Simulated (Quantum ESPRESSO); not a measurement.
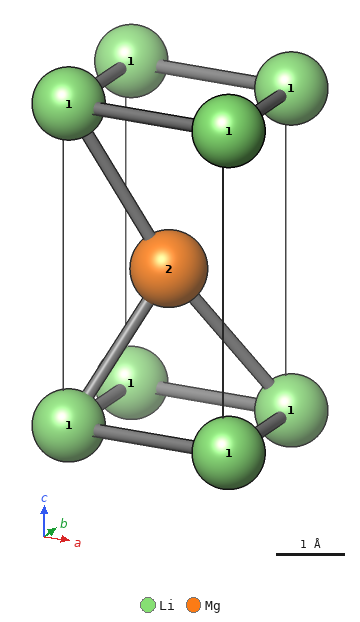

**Figure 1.** The input geometry (ball-and-stick view of the cell of the calculation, seen slightly off an axis; atoms are numbered from 1 in the order of the input). An atom can appear more than once, as a periodic image.

# Geometry relaxation of LiMg (part 1 of 4)

The run: geometry relaxation of LiMg (P1, 2 atoms in the cell). Method and program: Kohn-Sham DFT of a periodic cell, PBE with D3, PseudoDojo 0.4.1 SR LDA stringent, no spin polarisation (Quantum ESPRESSO 7.5).

The structure derives from a Materials Project entry.

## Input file
```
&CONTROL
  calculation = 'relax'
  prefix = 'pwscf'
  outdir = './tmp'
  pseudo_dir = './pseudo'
  tprnfor = .true.
  disk_io = 'low'
  nstep = 40
  forc_conv_thr = 0.0004
  etot_conv_thr = 1d-05
/
&SYSTEM
  ibrav = 0
  nat = 2
  ntyp = 2
  ecutwfc = 96
  nbnd = 12
  input_dft = 'pbe'
  occupations = 'smearing'
  smearing = 'fd'
  degauss = 0.00999582
  vdw_corr = 'grimme-d3'
  dftd3_version = 3
/
&ELECTRONS
  conv_thr = 4d-10
  electron_maxstep = 120
  mixing_beta = 0.5
/
&IONS
  ion_dynamics = 'bfgs'
/
ATOMIC_SPECIES
Li     6.9400 Li.upf
Mg    24.3050 Mg.upf
CELL_PARAMETERS angstrom
   1.7246181000   -2.4619485100    0.0000000000
   1.7246181000    2.4619485100    0.0000000000
   0.0000000000    0.0000000000    4.8884131000
ATOMIC_POSITIONS crystal
Li     0.0196006200    0.0390570600    0.0145141900
Mg     0.4803993800    0.4609429400    0.4854858100
K_POINTS automatic
6 6 4 0 0 0
```

Run on 1 thread of Intel Xeon (Sapphire Rapids), 16 GiB of memory available, shared host.

Launched with:
```bash
OMP_NUM_THREADS=1 pw.x -in pw.in > pw.out
```

## Output
```
This program is part of the open-source Quantum ESPRESSO suite
     for quantum simulation of materials; please cite
         "P. Giannozzi et al., J. Phys.:Condens. Matter 21 395502 (2009);
         "P. Giannozzi et al., J. Phys.:Condens. Matter 29 465901 (2017);
         "P. Giannozzi et al., J. Chem. Phys. 152 154105 (2020);
          URL
     in publications or presentations arising from this work. More details at

     IMPORTANT: XC functional enforced from input :
     Exchange-correlation= PBE
                           (   1   4   3   4   0   0   0)
     Any further DFT definition will be discarded
     Please, verify this is what you really want

     G-vector sticks info
     --------------------
     sticks:   dense  smooth     PW     G-vecs:    dense   smooth      PW
     Sum         921     921    283                35617    35617    6049

     Using Slab Decomposition

     bravais-lattice index     =            0
     lattice parameter (alat)  =       5.6803  a.u.
     unit-cell volume          =     280.1344 (a.u.)^3
     number of atoms/cell      =            2
     number of atomic types    =            2
     number of electrons       =        13.00
     number of Kohn-Sham states=           12
     kinetic-energy cutoff     =      96.0000  Ry
     charge density cutoff     =     384.0000  Ry
     scf convergence threshold =      4.0E-10
     mixing beta               =       0.5000
     number of iterations used =            8  plain     mixing
     energy convergence thresh.=      1.0E-05
     force convergence thresh. =      4.0E-04
     Exchange-correlation= PBE
                           (   1   4   3   4   0   0   0)
     nstep                     =           40

     celldm(1)=   5.680348  celldm(2)=   0.000000  celldm(3)=   0.000000
     celldm(4)=   0.000000  celldm(5)=   0.000000  celldm(6)=   0.000000

     crystal axes: (cart. coord. in units of alat)
               a(1) = (   0.573742  -0.819036   0.000000 )
               a(2) = (   0.573742   0.819036   0.000000 )
               a(3) = (   0.000000   0.000000   1.626267 )

     reciprocal axes: (cart. coord. in units 2 pi/alat)
               b(1) = (  0.871471 -0.610474  0.000000 )
               b(2) = (  0.871471  0.610474 -0.000000 )
               b(3) = ( -0.000000  0.000000  0.614905 )

     PseudoPot. # 1 for Li read from file:
     Li.upf
     Pseudo is Norm-conserving, Zval =  3.0
     Generated using ONCVPSP code by D. R. Hamann
     Using radial grid of 1944 points,  4 beta functions with:
                l(1) =   0
                l(2) =   0
                l(3) =   1
                l(4) =   1

     PseudoPot. # 2 for Mg read from file:
     Mg.upf
     Pseudo is Norm-conserving, Zval = 10.0
     Generated using ONCVPSP code by D. R. Hamann
     Using radial grid of 1510 points,  4 beta functions with:
                l(1) =   0
                l(2) =   0
                l(3) =   1
                l(4) =   1

     atomic species   valence    mass     pseudopotential
     Li                3.00     6.94000     Li( 1.00)
     Mg               10.00    24.30500     Mg( 1.00)

     No symmetry found

   Cartesian axes

     site n.     atom                  positions (alat units)
         1        Li     tau(   1) = (   0.0336544   0.0159355   0.0236039  )
         2        Mg     tau(   2) = (   0.5400879  -0.0159355   0.7895296  )

     --------------------------------------------
     DFT-D3 Dispersion Correction (3-body terms):
     --------------------------------------------
       Reference C6 values for interpolation:

         atom   Coordination number   C6
         Li         0.000          2326.89
         Li         0.987           170.64
         Mg         0.000          1366.75
         Mg         0.963           902.54
         Mg         1.950           351.12

       Values used:

         atom   Coordination number  R0_AB[au]  C6      C8
         Li         7.793            3.303    170.64  12899.87
         Mg         8.522            3.292    351.12  31436.69

         Molecular C6 ( Ry / a.u.^6 ) =      1004.89

     number of k points=    76  Fermi-Dirac smearing, width (Ry)=  0.0100
                       cart. coord. in units 2pi/alat
        k(    1) = (   0.0000000   0.0000000   0.0000000), wk =   0.0138889
        k(    2) = (   0.0000000   0.0000000   0.1537263), wk =   0.0277778
        k(    3) = (   0.0000000   0.0000000  -0.3074526), wk =   0.0138889
        k(    4) = (   0.1452452   0.1017456   0.0000000), wk =   0.0277778
        k(    5) = (   0.1452452   0.1017456   0.1537263), wk =   0.0277778
        k(    6) = (   0.1452452   0.1017456  -0.3074526), wk =   0.0277778
        k(    7) = (   0.2904904   0.2034913   0.0000000), wk =   0.0277778
        k(    8) = (   0.2904904   0.2034913   0.1537263), wk =   0.0277778
        k(    9) = (   0.2904904   0.2034913  -0.3074526), wk =   0.0277778
        k(   10) = (  -0.4357357  -0.3052369   0.0000000), wk =   0.0138889
        k(   11) = (  -0.4357357  -0.3052369   0.1537263), wk =   0.0277778
        k(   12) = (  -0.4357357  -0.3052369  -0.3074526), wk =   0.0138889
        k(   13) = (   0.2904904  -0.0000000   0.0000000), wk =   0.0277778
        k(   14) = (   0.2904904  -0.0000000   0.1537263), wk =   0.0277778
        k(   15) = (   0.2904904  -0.0000000  -0.3074526), wk =   0.0277778
        k(   16) = (   0.4357357   0.1017456   0.0000000), wk =   0.0277778
        k(   17) = (   0.4357357   0.1017456   0.1537263), wk =   0.0277778
        k(   18) = (   0.4357357   0.1017456  -0.3074526), wk =   0.0277778
        k(   19) = (  -0.2904904  -0.4069826   0.0000000), wk =   0.0277778
        k(   20) = (  -0.2904904  -0.4069826   0.1537263), wk =   0.0277778
        k(   21) = (  -0.2904904  -0.4069826  -0.3074526), wk =   0.0277778
        k(   22) = (  -0.1452452  -0.3052369   0.0000000), wk =   0.0277778
        k(   23) = (  -0.1452452  -0.3052369   0.1537263), wk =   0.0277778
        k(   24) = (  -0.1452452  -0.3052369  -0.3074526), wk =   0.0277778
        k(   25) = (   0.0000000  -0.2034913   0.0000000), wk =   0.0277778
        k(   26) = (   0.0000000  -0.2034913   0.1537263), wk =   0.0277778
        k(   27) = (   0.0000000  -0.2034913  -0.3074526), wk =   0.0277778
        k(   28) = (   0.5809809  -0.0000000   0.0000000), wk =   0.0277778
        k(   29) = (   0.5809809  -0.0000000   0.1537263), wk =   0.0277778
        k(   30) = (   0.5809809  -0.0000000  -0.3074526), wk =   0.0277778
        k(   31) = (  -0.1452452  -0.5087282   0.0000000), wk =   0.0277778
        k(   32) = (  -0.1452452  -0.5087282   0.1537263), wk =   0.0277778
        k(   33) = (  -0.1452452  -0.5087282  -0.3074526), wk =   0.0277778
        k(   34) = (  -0.0000000  -0.4069826   0.0000000), wk =   0.0277778
        k(   35) = (  -0.0000000  -0.4069826   0.1537263), wk =   0.0277778
        k(   36) = (  -0.0000000  -0.4069826  -0.3074526), wk =   0.0277778
        k(   37) = (  -0.8714713   0.0000000   0.0000000), wk =   0.0138889
        k(   38) = (  -0.8714713   0.0000000   0.1537263), wk =   0.0277778
        k(   39) = (  -0.8714713   0.0000000  -0.3074526), wk =   0.0138889
        k(   40) = (  -0.1452452   0.1017456   0.0000000), wk =   0.0277778
        k(   41) = (  -0.1452452  -0.1017456   0.1537263), wk =   0.0277778
        k(   42) = (  -0.1452452   0.1017456  -0.1537263), wk =   0.0277778
        k(   43) = (   0.1452452  -0.1017456  -0.1537263), wk =   0.0277778
        k(   44) = (  -0.1452452   0.1017456   0.3074526), wk =   0.0277778
        k(   45) = (  -0.2904904   0.2034913   0.0000000), wk =   0.0277778
        k(   46) = (  -0.2904904  -0.2034913   0.1537263), wk =   0.0277778
        k(   47) = (  -0.2904904   0.2034913  -0.1537263), wk =   0.0277778
        k(   48) = (   0.2904904  -0.2034913  -0.1537263), wk =   0.0277778
        k(   49) = (  -0.2904904   0.2034913   0.3074526), wk =   0.0277778
        k(   50) = (   0.4357357  -0.3052369   0.0000000), wk =   0.0138889
        k(   51) = (   0.4357357  -0.3052369  -0.1537263), wk =   0.0277778
        k(   52) = (   0.4357357  -0.3052369   0.3074526), wk =   0.0138889
        k(   53) = (  -0.2904904   0.0000000   0.1537263), wk =   0.0277778
        k(   54) = (  -0.4357357   0.1017456   0.0000000), wk =   0.0277778
        k(   55) = (  -0.4357357  -0.1017456   0.1537263), wk =   0.0277778
        k(   56) = (  -0.4357357   0.1017456  -0.1537263), wk =   0.0277778
        k(   57) = (   0.4357357  -0.1017456  -0.1537263), wk =   0.0277778
        k(   58) = (  -0.4357357   0.1017456   0.3074526), wk =   0.0277778
        k(   59) = (   0.2904904  -0.4069826   0.0000000), wk =   0.0277778
        k(   60) = (   0.2904904   0.4069826   0.1537263), wk =   0.0277778
        k(   61) = (   0.2904904  -0.4069826  -0.1537263), wk =   0.0277778
        k(   62) = (  -0.2904904   0.4069826  -0.1537263), wk =   0.0277778
        k(   63) = (   0.2904904  -0.4069826   0.3074526), wk =   0.0277778
        k(   64) = (   0.1452452  -0.3052369   0.0000000), wk =   0.0277778
        k(   65) = (   0.1452452   0.3052369   0.1537263), wk =   0.0277778
        k(   66) = (   0.1452452  -0.3052369  -0.1537263), wk =   0.0277778
        k(   67) = (  -0.1452452   0.3052369  -0.1537263), wk =   0.0277778
        k(   68) = (   0.1452452  -0.3052369   0.3074526), wk =   0.0277778
        k(   69) = (  -0.0000000   0.2034913   0.1537263), wk =   0.0277778
        k(   70) = (  -0.5809809   0.0000000   0.1537263), wk =   0.0277778
        k(   71) = (   0.1452452  -0.5087282   0.0000000), wk =   0.0277778
        k(   72) = (   0.1452452   0.5087282   0.1537263), wk =   0.0277778
        k(   73) = (   0.1452452  -0.5087282  -0.1537263), wk =   0.0277778
        k(   74) = (  -0.1452452   0.5087282  -0.1537263), wk =   0.0277778
        k(   75) = (   0.1452452  -0.5087282   0.3074526), wk =   0.0277778
        k(   76) = (   0.0000000   0.4069826   0.1537263), wk =   0.0277778

     Dense  grid:    35617 G-vectors     FFT dimensions: (  36,  36,  60)

     Initial potential from superposition of free atoms

     starting charge      12.9946, renormalised to      13.0000
     Starting wfcs are    7 randomized atomic wfcs +    5 random wfcs

     Self-consistent Calculation

     iteration #  1     ecut=    96.00 Ry     beta= 0.50
     Davidson diagonalization with overlap
     ethr =  1.00E-02,  avg # of iterations =  6.8

     Threshold (ethr) on eigenvalues was too large:
     Diagonalizing with lowered threshold

     Davidson diagonalization with overlap
     ethr =  2.08E-04,  avg # of iterations =  2.3

     total energy              =    -133.65740756 Ry
     estimated scf accuracy    <       0.02698245 Ry

     iteration #  2     ecut=    96.00 Ry     beta= 0.50
     Davidson diagonalization with overlap
     ethr =  2.08E-04,  avg # of iterations =  2.0

     total energy              =    -133.66265922 Ry
     estimated scf accuracy    <       0.00238516 Ry

     iteration #  3     ecut=    96.00 Ry     beta= 0.50
     Davidson diagonalization with overlap
     ethr =  1.83E-05,  avg # of iterations =  2.4

     total energy              =    -133.66277130 Ry
     estimated scf accuracy    <       0.00041131 Ry

     iteration #  4     ecut=    96.00 Ry     beta= 0.50
     Davidson diagonalization with overlap
     ethr =  3.16E-06,  avg # of iterations =  2.1

     total energy              =    -133.66278239 Ry
     estimated scf accuracy    <       0.00000312 Ry

     iteration #  5     ecut=    96.00 Ry     beta= 0.50
     Davidson diagonalization with overlap
     ethr =  2.40E-08,  avg # of iterations =  2.0

     total energy              =    -133.66278284 Ry
     estimated scf accuracy    <       0.00000064 Ry

     iteration #  6     ecut=    96.00 Ry     beta= 0.50
     Davidson diagonalization with overlap
     ethr =  4.93E-09,  avg # of iterations =  2.0

     total energy              =    -133.66278290 Ry
     estimated scf accuracy    <       0.00000004 Ry

     iteration #  7     ecut=    96.00 Ry     beta= 0.50
     Davidson diagonalization with overlap
     ethr =  3.06E-10,  avg # of iterations =  1.0

     total energy              =    -133.66278289 Ry
     estimated scf accuracy    <          9.3E-09 Ry

     iteration #  8     ecut=    96.00 Ry     beta= 0.50
     Davidson diagonalization with overlap
     ethr =  7.14E-11,  avg # of iterations =  2.0

     End of self-consistent calculation

          k = 0.0000 0.0000 0.0000 (  4429 PWs)   bands (ev):

   -72.0227 -42.7925 -39.6253 -39.6066 -39.5954  -2.1838   2.9386   5.0335
    13.7375  14.1169  15.0485  17.3339

          k = 0.0000 0.0000 0.1537 (  4445 PWs)   bands (ev):

   -72.0227 -42.7925 -39.6253 -39.6066 -39.5954  -1.9545   1.5325   7.2146
    13.9864  14.3509  15.3236  15.4549

          k = 0.0000 0.0000-0.3075 (  4452 PWs)   bands (ev):

   -72.0227 -42.7926 -39.6252 -39.6066 -39.5954  -1.6270   0.5932  10.1519
    11.8177  14.4813  14.6539  16.0103

          k = 0.1452 0.1017 0.0000 (  4451 PWs)   bands (ev):

   -72.0220 -42.7903 -39.6246 -39.6115 -39.5987  -1.6950   3.4308   5.3016
     9.9878  13.4881  15.2183  15.5452

          k = 0.1452 0.1017 0.1537 (  4439 PWs)   bands (ev):

   -72.0220 -42.7903 -39.6245 -39.6115 -39.5987  -1.4567   1.9613   7.4924
    10.3142  13.0625  13.9395  15.5268

          k = 0.1452 0.1017-0.3075 (  4440 PWs)   bands (ev):

   -72.0220 -42.7903 -39.6245 -39.6116 -39.5987  -1.1079   0.9930  10.3551
    10.9047  11.3052  12.9100  14.6204

          k = 0.2905 0.2035 0.0000 (  4444 PWs)   bands (ev):

   -72.0207 -42.7859 -39.6272 -39.6217 -39.6010  -0.2512   4.9016   4.9190
     7.3629  10.9139  12.1003  13.1576

          k = 0.2905 0.2035 0.1537 (  4449 PWs)   bands (ev):

   -72.0207 -42.7859 -39.6272 -39.6217 -39.6010   0.0111   3.1567   5.9376
     8.4114   9.9110  13.3360  14.2194

          k = 0.2905 0.2035-0.3075 (  4458 PWs)   bands (ev):

   -72.0207 -42.7859 -39.6272 -39.6217 -39.6011   0.4231   2.1544   6.4709
     7.8580  11.9836  13.3973  14.0645

          k =-0.4357-0.3052 0.0000 (  4450 PWs)   bands (ev):

   -72.0201 -42.7837 -39.6344 -39.6214 -39.6016   1.8620   2.3274   6.9793
     7.7630   8.1513  10.2167  13.0551

          k =-0.4357-0.3052 0.1537 (  4454 PWs)   bands (ev):

   -72.0201 -42.7836 -39.6344 -39.6214 -39.6016   2.2377   2.4291   5.3369
     6.2897  11.1093  11.6840  13.3842

          k =-0.4357-0.3052-0.3075 (  4472 PWs)   bands (ev):

   -72.0201 -42.7836 -39.6344 -39.6215 -39.6016   2.5166   3.2209   3.6361
     5.7617  13.2518  13.7979  14.0393

          k = 0.2905-0.0000 0.0000 (  4462 PWs)   bands (ev):

   -72.0213 -42.7877 -39.6239 -39.6150 -39.6048  -0.8798   4.2594   5.6635
     8.0670  10.3411  13.5606  13.6046

          k = 0.2905-0.0000 0.1537 (  4453 PWs)   bands (ev):

   -72.0213 -42.7877 -39.6239 -39.6150 -39.6048  -0.6276   2.6683   7.8493
     8.4004  10.5976  11.6365  12.6178

          k = 0.2905-0.0000-0.3075 (  4440 PWs)   bands (ev):

   -72.0213 -42.7877 -39.6239 -39.6150 -39.6048  -0.2432   1.6577   9.0273
    10.1421  10.2684  10.8486  11.7428

          k = 0.4357 0.1017 0.0000 (  4451 PWs)   bands (ev):

   -72.0201 -42.7837 -39.6274 -39.6210 -39.6090   0.8731   4.4136   6.0579
     7.1240   9.6751  10.0876  11.2109

          k = 0.4357 0.1017 0.1537 (  4453 PWs)   bands (ev):

   -72.0201 -42.7836 -39.6274 -39.6210 -39.6090   1.1480   3.9276   5.3341
     8.0332   8.7218  10.8352  11.8451

          k = 0.4357 0.1017-0.3075 (  4454 PWs)   bands (ev):

   -72.0201 -42.7836 -39.6274 -39.6210 -39.6090   1.5999   3.0574   5.6060
     7.0586   9.5796  10.6938  13.2766

          k =-0.2905-0.4070 0.0000 (  4453 PWs)   bands (ev):

   -72.0196 -42.7822 -39.6329 -39.6210 -39.6084   1.5955   3.5078   6.7955
     8.1812   8.8984   9.0560  11.4610

          k =-0.2905-0.4070 0.1537 (  4447 PWs)   bands (ev):

   -72.0196 -42.7822 -39.6329 -39.6210 -39.6084   1.8812   3.6155   5.3961
     7.0785   9.7300  10.5922  12.7430

          k =-0.2905-0.4070-0.3075 (  4454 PWs)   bands (ev):

   -72.0196 -42.7822 -39.6329 -39.6210 -39.6084   2.3442   3.5425   4.6291
     6.3152  10.1797  11.2684  14.3170

          k =-0.1452-0.3052 0.0000 (  4438 PWs)   bands (ev):

   -72.0203 -42.7848 -39.6250 -39.6210 -39.6075  -0.4218   4.7253   5.8397
     8.0197  10.8263  12.7384  13.5337

          k =-0.1452-0.3052 0.1537 (  4437 PWs)   bands (ev):

   -72.0203 -42.7848 -39.6250 -39.6210 -39.6075  -0.1622   3.0876   7.4267
     8.9079  10.5358  11.6139  14.4277

          k =-0.1452-0.3052-0.3075 (  4440 PWs)   bands (ev):

   -72.0203 -42.7848 -39.6250 -39.6210 -39.6075   0.2402   2.0603   8.2149
     9.2764  11.0388  12.1380  13.2895
```

Cost: the PBE+D3 relaxation behind this (2 atoms in its input) took 5.8 min of wall time on one thread of Intel Xeon Platinum 8488C (Sapphire Rapids). The machine was shared with other jobs, which can slow a run.
